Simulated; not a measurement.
**Field-gradient calculation of PbO$_{2}$**

PbO$_{2}$ (12 atoms in the cell), computed with DFT, PBEsol, plane-wave PAW, default files, scalar-relativistic, frozen cores, no spin polarisation.

It belongs to a series of runs on one base structure; here: functional PBEsol at the relaxed positions. Figures and captions count atoms from 1; the log counts them from 0 in places.

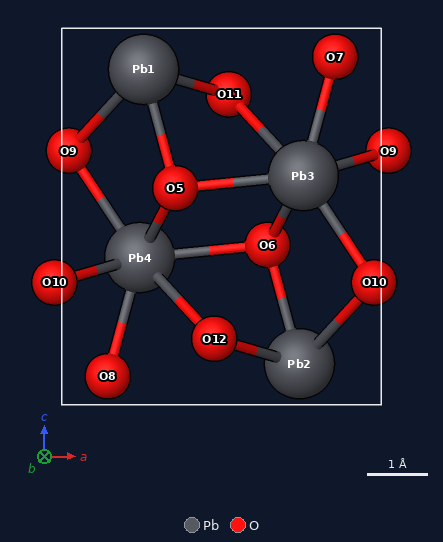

Figure 1. The input geometry (ball-and-stick view of the cell of the calculation, along the b axis; atoms are numbered from 1 in the order of the input).

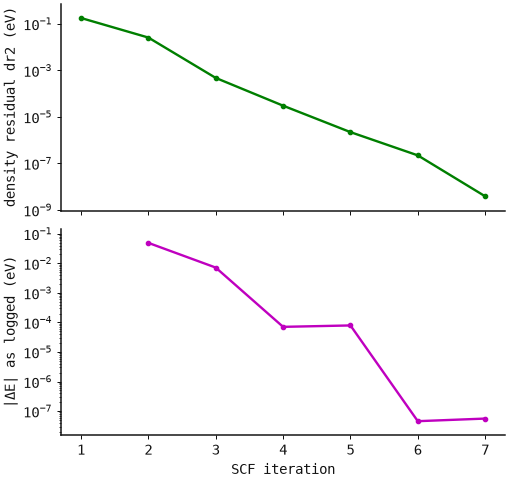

Figure 2. Convergence of the self-consistent field: density residual dr2 and size of the energy change against the SCF iteration. The residual falls at every step.

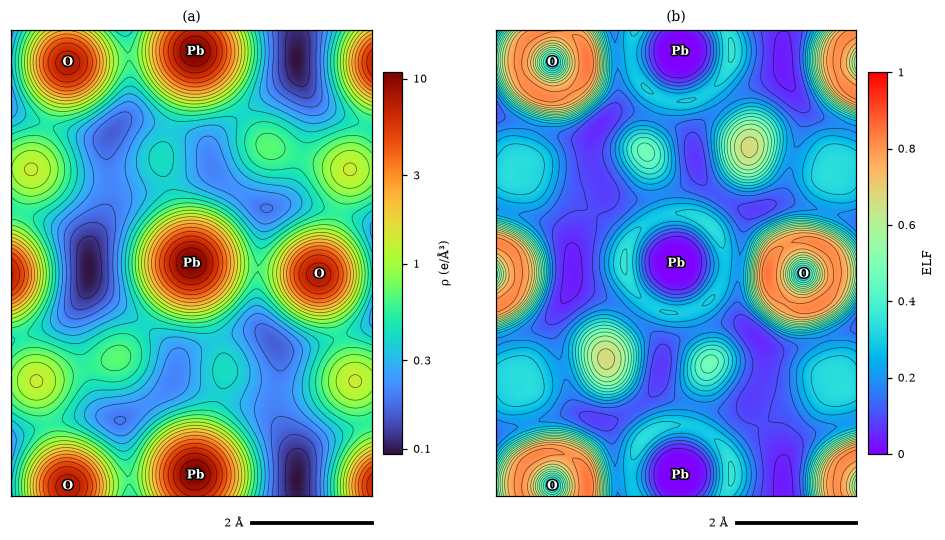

Figure 3. (a) valence charge density (pseudo); (b) electron localisation function on the (011̄) plane of the conventional cell. Pb–O (2.15 Å): ρ at the midpoint is about 0.64 e/Å³; the ELF peaks at about 0.85 in the valence shell of O, 0.6 Å from its nucleus, and drops to about 0.20 between the two atoms. Away from the nuclei the density in this plane falls to 0.09 e/Å³ at its lowest. In a PAW calculation such maps are meaningful between the atoms, not at the nuclei.

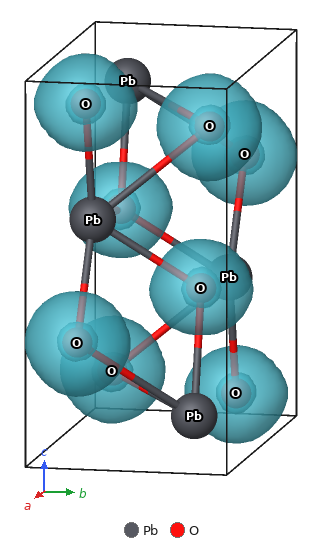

Figure 4. Isosurface of the ELF at 0.65 (cyan), seen slightly off an axis. Core shells and regions of very low density are left out. Sticks mark near contacts. The outline is the cell set on symmetry axes. Along the contacts the grid gives the following. Pb–O (2.06 Å): the ELF peaks at about 0.80 in the valence shell of O, 0.6 Å from its nucleus, and drops to about 0.25 between the two atoms. Pb–O (2.10 Å): the ELF peaks at about 0.85 in the valence shell of O, 0.6 Å from its nucleus, and drops to about 0.20 between the two atoms.

These pictures come from the run below.

Input
```yaml
crystal:
  lattice:
    - [5.343, 0.0, 0.0]
    - [0.0, 3.295, 0.0]
    - [0.0, 0.0, 6.29]
  atoms:
    - { symbol: Pb, position: [0.2560806978, 0.25, 0.8910841497] }
    - { symbol: Pb, position: [0.7439193022, 0.75, 0.1089158503] }
    - { symbol: Pb, position: [0.7560806978, 0.25, 0.6089158503] }
    - { symbol: Pb, position: [0.2439193022, 0.75, 0.3910841497] }
    - { symbol: O, position: [0.3556821709, 0.25, 0.5754162028] }
    - { symbol: O, position: [0.6443178291, 0.75, 0.4245837972] }
    - { symbol: O, position: [0.8556821709, 0.25, 0.9245837972] }
    - { symbol: O, position: [0.1443178291, 0.75, 0.0754162028] }
    - { symbol: O, position: [0.0227249573, 0.75, 0.6752716849] }
    - { symbol: O, position: [0.9772750427, 0.25, 0.3247283151] }
    - { symbol: O, position: [0.5227249573, 0.75, 0.8247283151] }
    - { symbol: O, position: [0.4772750427, 0.25, 0.1752716849] }
kpoints:
  mp_grid: { grid: [6, 10, 5] }
scf:
  occupations: { method: fermi_dirac, width: 0.05 }
hamiltonian:
  xc: pbesol
  pseudopotentials: { kind: paw, frozen_core: stored }
output:
  forces: true
  stress: true
  populations: true
  efg: { quadrupole_moments_barn: { O: -0.02558 } }
  write_density: true
  write_potential: true
  elf: true
  volumetric_format: npy
```

Launched with:
```bash
dft run input.yaml --threads 1 --pin off --max-ram 3072MiB --backend cpu --events-out ev --progress --plain --runs-dir out
```

The program's output
```
Warning: [file] the record states the generating functional pbe (its physics header spells it `PBE`), which answers neither for hamiltonian.xc's functional nor for the pbesol family's, and the run keeps its frozen core as the file was made (hamiltonian.pseudopotentials.frozen_core says where one is remade) — results may be inconsistent (PPs are generated against a specific XC)
Warning: [file] the record states the generating functional pbe (its physics header spells it `PBE`), which answers neither for hamiltonian.xc's functional nor for the pbesol family's, and the run keeps its frozen core as the file was made (hamiltonian.pseudopotentials.frozen_core says where one is remade) — results may be inconsistent (PPs are generated against a specific XC)
Pb: output.efg is read without spin–orbit coupling, which moves field gradients at and beside such atoms by some per cent and up to a factor of two; PAW files take it under magnetization.noncollinear and magnetization.spin_orbit
Engine: dft, x86_64-unknown-linux-gnu
Pseudopotentials: kind: paw
Pseudopotential: Pb, paw, valence charge 14, recommended cutoff 420 eV (normal), Pb.paw
Pseudopotential: O, paw, valence charge 6, recommended cutoff 420 eV (normal), O.paw
Functional definition: PBEsol
  exchange = pbesol_x
  correlation = pbesol_c
Crystal: 12 atoms, lattice volume = 110.737 Å³
Basis set: ecut = 420 eV, 2187 PW (Γ), exchange–correlation on 72×48×90 points (8 copies of the dense FFT grid, shifted against one another)
Bands: 64, of which v1, the nominal top of the filled ones, is band 52 counted from 1 (51 counted from 0)
Symmetry: 8 space group operations
Space group: Pnma (ITA 62), of the structure as read, at distance tolerance 4.8e-5 Å
k-points: 72 of 300
Non-local potential: Pb, projectors of the file, l = 0: 2, l = 1: 2, l = 2: 2, l = 3: 2
Non-local potential: O, projectors of the file, l = 0: 2, l = 1: 2, l = 2: 1
PAW form: soft (Blöchl's): semilocal exchange-correlation on the pseudo side does not see the compensation charge
PAW frozen core: Pb, as the file was generated: the input asks for it (`frozen_core: stored`)
PAW frozen core: O, as the file was generated: the input asks for it (`frozen_core: stored`)
PAW one-centre angular grid: Pb, 590 points (default); XC on 64 Gauss nodes
PAW one-centre angular grid: O, 110 points (default); XC on 64 Gauss nodes
Initial density: superposition of atomic densities (neutral atoms: chi_scale 0, normalization atom), corrected by the library's trained network
Initial wavefunctions: pseudopotential atomic-orbital guess
Functional: x = pbesol(κ = 0.804, μ = 0.12345679012345678), c = pbesol(β = 0.046)
SCF iter   1: F=—  HF=-51490.060214 eV  |F-HF|=—  |Δ(HF+E_count)|=         —  Δρ=1.65e-2  dr2=1.79e-1  ethr=1.77e-3  ⟨swp⟩=9.0  Hψ=25309  notcnv=0  defer=122
preconditioner: auto → Resta (q_TF=auto, 2.700 Å⁻¹)  ε∞=4.9  [insulator: Δε(μ)=0.665 eV  Ē_g=18.113 eV  σ=0.050 eV  W_gap=0.93  n_scr=38 (ndim 8)  ℏωp=36.0 eV  f_vac=0.000  D(μ)=0.13/eV (n_scr^D=0)  ε∞_Penn≈4.9]
SCF iter   2: F=—  HF=-51490.011039 eV  |F-HF|=—  |Δ(HF+E_count)|=   4.92e-2  Δρ=6.13e-3  dr2=2.58e-2  ethr=1.72e-4  ⟨swp⟩=3.2  Hψ=9027  notcnv=0  defer=562
SCF iter   3: F=—  HF=-51490.003861 eV  |F-HF|=—  |Δ(HF+E_count)|=   7.18e-3  Δρ=9.23e-4  dr2=4.75e-4  ethr=2.48e-5  ⟨swp⟩=2.6  Hψ=8401  notcnv=0  defer=562
SCF iter   4: F=—  HF=-51490.003790 eV  |F-HF|=—  |Δ(HF+E_count)|=   7.10e-5  Δρ=1.77e-4  dr2=3.04e-5  ethr=4.57e-7  ⟨swp⟩=3.1  Hψ=8907  notcnv=0  defer=562
SCF iter   5: F=—  HF=-51490.003711 eV  |F-HF|=—  |Δ(HF+E_count)|=   7.92e-5  Δρ=5.50e-5  dr2=2.22e-6  ethr=2.92e-8  ⟨swp⟩=3.3  Hψ=9375  notcnv=0  defer=562
SCF iter   6: F=—  HF=-51490.003711 eV  |F-HF|=—  |Δ(HF+E_count)|=   4.57e-8  Δρ=1.73e-5  dr2=2.22e-7  ethr=2.14e-9  ⟨swp⟩=3.6  Hψ=9746  notcnv=0  defer=562
SCF iter   7: F=-51490.003711 eV  HF=-51490.003711 eV  |F-HF|=7.64e-10  |Δ(HF+E_count)|=   5.60e-8  Δρ=2.48e-6  dr2=3.86e-9  ethr=9.62e-11  ⟨swp⟩=21.8  Hψ=50199  notcnv=0
SCF 1 converged in 7 iterations: F = -51490.003711 eV  dr2 = 3.86e-9
  greatest PAW one-centre occupation: 0.988 electrons in one spin orbital (limit 2), on the Pb atom at site 3 (counted from 0), in its partial waves of l = 2
SCF converged after 7 iterations
Free energy (F): -51490.003711 eV
Harris-Foulkes:  -51490.003711 eV  (|F-HF|=7.64e-10)
Internal energy: -51490.001791 eV  (E = F + TS)
E sigma→0 (E₀):  -51490.002751 eV
Entropy (-TS):   -0.001920 eV (-0.160 meV/atom)
Fermi energy:    16.078250 eV
--- Per-component energies (eV) ---
  E_band       = 593.210924
  E_kinetic    = 2636.416774
  E_local      = -4117.838376  (includes V_loc(G=0)·N_el)
  E_nonlocal   = 1814.315891
  E_hartree    = 1635.301794
  E_xc         = -1459.007709
  E_vxc        = -1283.774725  (∫ρ·V_xc dr)
  E_paw        = -42306.567415  (= ΣΔE_a)
  E_vpaw       = -1726.531374  (= ΣTr[D̂ρ^β])
  E_aug_tail   = 0.019780  (compensation charges beyond the density's cutoff)
  E_ewald      = -9692.642531
  E_smearing   = -0.001920  (= −TS)
  E_closure    = 0.000000  (closes the sum)
  Σ components = -51490.003711   (vs F -51490.003711, Δ=0.00e0)
--- Forces (eV/Å), atoms counted from 1 ---
  atom   1  Pb     0.01227036    -0.00000000     0.04051481
  atom   2  Pb    -0.01227036    -0.00000000    -0.04051481
  atom   3  Pb     0.01227036    -0.00000000    -0.04051481
  atom   4  Pb    -0.01227036    -0.00000000     0.04051481
  atom   5  O      0.02501785     0.00000000     0.01008133
  atom   6  O     -0.02501785    -0.00000000    -0.01008133
  atom   7  O      0.02501785    -0.00000000    -0.01008133
  atom   8  O     -0.02501785    -0.00000000     0.01008133
  atom   9  O     -0.02802921     0.00000000    -0.06230081
  atom  10  O      0.02802921     0.00000000     0.06230081
  atom  11  O     -0.02802921     0.00000000     0.06230081
  atom  12  O      0.02802921     0.00000000    -0.06230081
  max |Σ_I F_I| component: 4.16e-17 eV/Å
--- Stress (GPa, compression-positive) ---
       63.728896       0.000000       0.000000
        0.000000      64.128512       0.000000
        0.000000       0.000000      65.561657
  P = ⅓ Tr σ = 64.4730 GPa (644.730 kbar)
--- PAW observables at the nuclei: V_zz in 10²¹ V/m², potentials from the cell's mean, atoms counted from 1 ---
  atom   1  Pb V_zz =   -13.023561   η = 0.4121   by run symmetry: allowed
            electrostatic potential = -17489.869007 V   contact ρ = none
  atom   2  Pb V_zz =   -13.023561   η = 0.4121   by run symmetry: allowed
            electrostatic potential = -17489.869007 V   contact ρ = none
  atom   3  Pb V_zz =   -13.023561   η = 0.4121   by run symmetry: allowed
            electrostatic potential = -17489.869007 V   contact ρ = none
  atom   4  Pb V_zz =   -13.023561   η = 0.4121   by run symmetry: allowed
            electrostatic potential = -17489.869007 V   contact ρ = none
  atom   5  O  V_zz =    +3.088557   η = 0.2442   by run symmetry: allowed   C_q = -1.9103 MHz
            electrostatic potential = -636.279959 V   contact ρ = none
  atom   6  O  V_zz =    +3.088557   η = 0.2442   by run symmetry: allowed   C_q = -1.9103 MHz
            electrostatic potential = -636.279959 V   contact ρ = none
  atom   7  O  V_zz =    +3.088557   η = 0.2442   by run symmetry: allowed   C_q = -1.9103 MHz
            electrostatic potential = -636.279959 V   contact ρ = none
  atom   8  O  V_zz =    +3.088557   η = 0.2442   by run symmetry: allowed   C_q = -1.9103 MHz
            electrostatic potential = -636.279959 V   contact ρ = none
  atom   9  O  V_zz =    +1.570239   η = 0.7661   by run symmetry: allowed   C_q = -0.9712 MHz
            electrostatic potential = -636.731219 V   contact ρ = none
  atom  10  O  V_zz =    +1.570239   η = 0.7661   by run symmetry: allowed   C_q = -0.9712 MHz
            electrostatic potential = -636.731219 V   contact ρ = none
  atom  11  O  V_zz =    +1.570239   η = 0.7661   by run symmetry: allowed   C_q = -0.9712 MHz
            electrostatic potential = -636.731219 V   contact ρ = none
  atom  12  O  V_zz =    +1.570239   η = 0.7661   by run symmetry: allowed   C_q = -0.9712 MHz
            electrostatic potential = -636.731219 V   contact ρ = none
--- Band table (eV; the first three rows and the last of 72) ---
  k-point 0: bands = ["-5.2284", "-3.7768", "-3.4636", "-2.9537", "-2.3215", "-2.0859", "-1.8006", "-1.6899", "0.0057", "0.0184", "0.0799", "0.0825", "0.1705", "0.2053", "0.2887", "0.3739", "0.4182", "0.5610", "0.6899", "0.6993", "0.7726", "0.8230", "0.9931", "1.1236", "1.8173", "2.1542", "2.4101", "2.6071", "7.0657", "7.1347", "7.9880", "10.1328", "10.6349", "11.7447", "11.8716", "11.9153", "12.5808", "12.9713", "13.2915", "13.3872", "13.6643", "14.3853", "14.5491", "14.6482", "14.6846", "14.8183", "14.9115", "14.9222", "15.0124", "15.2180", "15.3510", "15.3665", "15.7162", "18.7149", "19.8590", "20.8230", "24.1128", "24.1826", "25.5937", "26.2005", "26.2636", "26.6724", "27.0042", "27.4833"]
  k-point 1: bands = ["-5.1216", "-3.9665", "-3.4167", "-3.0089", "-2.2488", "-2.0613", "-1.8154", "-1.7378", "-0.0246", "0.0498", "0.0545", "0.1097", "0.1992", "0.2428", "0.2568", "0.3719", "0.4024", "0.5446", "0.5986", "0.6751", "0.7529", "0.8157", "0.9769", "1.4459", "1.7186", "2.1647", "2.4151", "2.5771", "6.6823", "7.7863", "8.0455", "10.3110", "10.6842", "11.5216", "11.6353", "12.1604", "12.3820", "12.4845", "13.3535", "13.4058", "13.5269", "14.0689", "14.3626", "14.4877", "14.6357", "14.6680", "14.8873", "14.9800", "15.1832", "15.2007", "15.3760", "15.4368", "16.8436", "18.8073", "19.9188", "20.5685", "24.1337", "24.1667", "25.8282", "25.9971", "26.0988", "26.7923", "26.8269", "26.8972"]
  k-point 2: bands = ["-4.8201", "-4.3891", "-3.2943", "-3.1410", "-2.0887", "-2.0062", "-1.8689", "-1.8575", "-0.0335", "-0.0034", "0.1055", "0.1806", "0.1823", "0.2786", "0.2828", "0.3414", "0.4177", "0.4610", "0.4826", "0.5926", "0.7639", "0.7945", "1.2045", "1.4868", "1.8387", "2.0873", "2.4549", "2.5160", "6.7989", "7.2831", "9.3906", "10.6639", "10.8114", "11.1700", "11.1789", "11.5450", "11.8630", "12.1583", "13.1013", "13.5351", "13.7008", "14.0375", "14.2855", "14.5025", "14.5295", "14.6050", "14.9414", "15.1148", "15.1365", "15.2340", "15.3995", "15.4090", "18.2091", "18.9125", "19.9170", "20.0281", "24.0652", "24.1472", "26.0427", "26.0679", "26.0922", "26.3630", "26.6846", "26.9349"]
  k-point 71: bands = ["-3.4927", "-3.4927", "-3.4927", "-3.4927", "-2.2977", "-2.2977", "-2.2977", "-2.2977", "0.2481", "0.2481", "0.2481", "0.2481", "0.3889", "0.3889", "0.3889", "0.3889", "0.7117", "0.7117", "0.7117", "0.7117", "1.2019", "1.2019", "1.2019", "1.2019", "2.4399", "2.4399", "2.4399", "2.4399", "7.3913", "7.3913", "7.3913", "7.3913", "10.5252", "10.5252", "10.5252", "10.5252", "12.3571", "12.3571", "12.3571", "12.3571", "13.2164", "13.2164", "13.2164", "13.2164", "15.1138", "15.1138", "15.1138", "15.1138", "15.5787", "15.5787", "15.5787", "15.5787", "19.6703", "19.6703", "19.6703", "19.6703", "25.2706", "25.2706", "25.2706", "25.2706", "26.9969", "26.9969", "26.9969", "26.9969"]
--- Löwdin populations: 12 sites ---
  site symbol       q [e]
     0     Pb     12.3906
     1     Pb     12.3906
     2     Pb     12.3906
     3     Pb     12.3906
     4      O      6.6735
     5      O      6.6735
     6      O      6.6735
     7      O      6.6735
     8      O      6.7507
     9      O      6.7507
    10      O      6.7507
    11      O      6.7507
  spilling = 0.007121 (of n_electrons = 104.000000)
```

File populations.tsv
```
# site	symbol	l	j	q
# orbitals = lowdin
# n_electrons = 104.000000
# spilling = 0.007121
0	Pb	0_6S	-	0.991247
0	Pb	1_6P	-	1.417754
0	Pb	2_5D	-	9.981632
1	Pb	0_6S	-	0.991247
1	Pb	1_6P	-	1.417754
1	Pb	2_5D	-	9.981632
2	Pb	0_6S	-	0.991247
2	Pb	1_6P	-	1.417754
2	Pb	2_5D	-	9.981632
3	Pb	0_6S	-	0.991247
3	Pb	1_6P	-	1.417754
3	Pb	2_5D	-	9.981632
4	O	0_2S	-	1.733224
4	O	1_2P	-	4.940246
5	O	0_2S	-	1.733224
5	O	1_2P	-	4.940246
6	O	0_2S	-	1.733224
6	O	1_2P	-	4.940246
7	O	0_2S	-	1.733224
7	O	1_2P	-	4.940246
8	O	0_2S	-	1.769454
8	O	1_2P	-	4.981286
9	O	0_2S	-	1.769454
9	O	1_2P	-	4.981286
10	O	0_2S	-	1.769454
10	O	1_2P	-	4.981286
11	O	0_2S	-	1.769454
11	O	1_2P	-	4.981286
```

File rho_z.tsv
```
# z_ang	rho[e/angstrom^3]
# format = dft-planar-average/11
# lattice	5.343000000	0.000000000	0.000000000
# lattice	0.000000000	3.295000000	0.000000000
# lattice	0.000000000	0.000000000	6.290000000
# sites	12
# site	82	1.368239168	0.823750000	5.604919302
# site	82	3.974760832	2.471250000	0.685080698
# site	82	4.039739168	0.823750000	3.830080698
# site	82	1.303260832	2.471250000	2.459919302
# site	8	1.900409839	0.823750000	3.619367916
# site	8	3.442590161	2.471250000	2.670632084
# site	8	4.571909839	0.823750000	5.815632084
# site	8	0.771090161	2.471250000	0.474367916
# site	8	0.121419447	2.471250000	4.247458898
# site	8	5.221580553	0.823750000	2.042541102
# site	8	2.792919447	2.471250000	5.187541102
# site	8	2.550080553	0.823750000	1.102458898
0.000000	7.408710e-1
0.139778	7.947486e-1
0.279556	9.268349e-1
0.419333	1.074095e0
0.559111	1.181314e0
0.698889	1.216682e0
0.838667	1.171334e0
0.978444	1.061868e0
1.118222	9.197702e-1
1.258000	7.713749e-1
1.397778	6.435214e-1
1.537556	5.761462e-1
1.677333	5.996441e-1
1.817111	7.026318e-1
1.956889	8.449496e-1
2.096667	9.930332e-1
2.236444	1.122706e0
2.376222	1.203661e0
2.516000	1.209092e0
2.655778	1.135241e0
2.795556	1.002537e0
2.935333	8.547319e-1
3.075111	7.548699e-1
3.214889	7.548699e-1
3.354667	8.547319e-1
3.494444	1.002537e0
3.634222	1.135241e0
3.774000	1.209092e0
3.913778	1.203661e0
4.053556	1.122706e0
4.193333	9.930332e-1
4.333111	8.449496e-1
4.472889	7.026318e-1
4.612667	5.996441e-1
4.752444	5.761462e-1
4.892222	6.435214e-1
5.032000	7.713749e-1
5.171778	9.197702e-1
5.311556	1.061868e0
5.451333	1.171334e0
5.591111	1.216682e0
5.730889	1.181314e0
5.870667	1.074095e0
6.010444	9.268349e-1
6.150222	7.947486e-1
```

Summary

| quantity | value |
| --- | --- |
| outcome | converged |
| space group (tolerance 0.01 Å) | Pnma (62) |
| electrons treated | 104 |
| free energy | −51490.0037 eV |
| Fermi energy | 16.078 eV |
| pressure | 64.47 GPa |
| field gradient V_zz (10²¹ V/m²) | Pb −13.02, Pb −13.02, Pb −13.02, Pb −13.02, O 3.09, O 3.09, O 3.09, O 3.09 (the first 8 of 12 sites) |
| largest force (length of the vector), held atoms and coordinates included | 0.068 eV/Å |
| hardware | 1 thread of Intel Xeon (Sapphire Rapids), 64 GiB of memory available, shared host |
| wall time | 31 s |
| peak memory | 0.65 GiB |

The source structure is a doubtful database entry. Warnings of the run: the field gradients leave out spin–orbit coupling; the PAW datasets were made with another functional. Spin–orbit coupling is left out, which matters for Pb. The cell is under a pressure of 64 GPa at this level, so it is not at its equilibrium volume.
